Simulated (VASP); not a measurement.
# Infrared spectrum of SnSe₂ from first principles

SnSe₂ (space group P3̄m1, No. 164), with a = 3.873 Å and c = 6.978 Å. The modes were computed with PBE in VASP, at the computed lattice constants. Each line is drawn with a width of 10 cm⁻¹, chosen for the plot; the lines are those of transverse modes, and the longitudinal ones of polar modes lie higher.

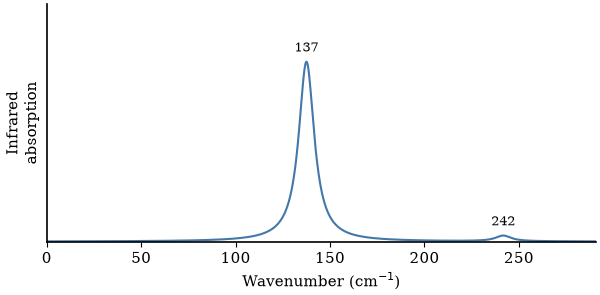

The primitive cell has three atoms, so there are 6 optical modes at the zone centre; they fall on four frequencies. In the infrared spectrum the mode at 137.5 cm⁻¹ stands out.

| frequency (cm⁻¹) | modes | infrared (strongest = 100) |
| --- | --- | --- |
| 106.0 | 2 | 0 |
| 137.5 | 2 | 100 |
| 176.1 | 1 | 0 |
| 241.7 | 1 | 3.2 |

Its layers are held together partly by dispersion forces, which PBE leaves out, so spacings and soft modes between them are uncertain.

Measured cost: 14 min on 4 MPI ranks of Intel Xeon Platinum 8375C at 2.90GHz (Ice Lake), shared host (VASP, DFPT phonons and dielectric response, PBE, SnSe2, 3 atoms, k-mesh 10×10×6, cutoff 450 eV).
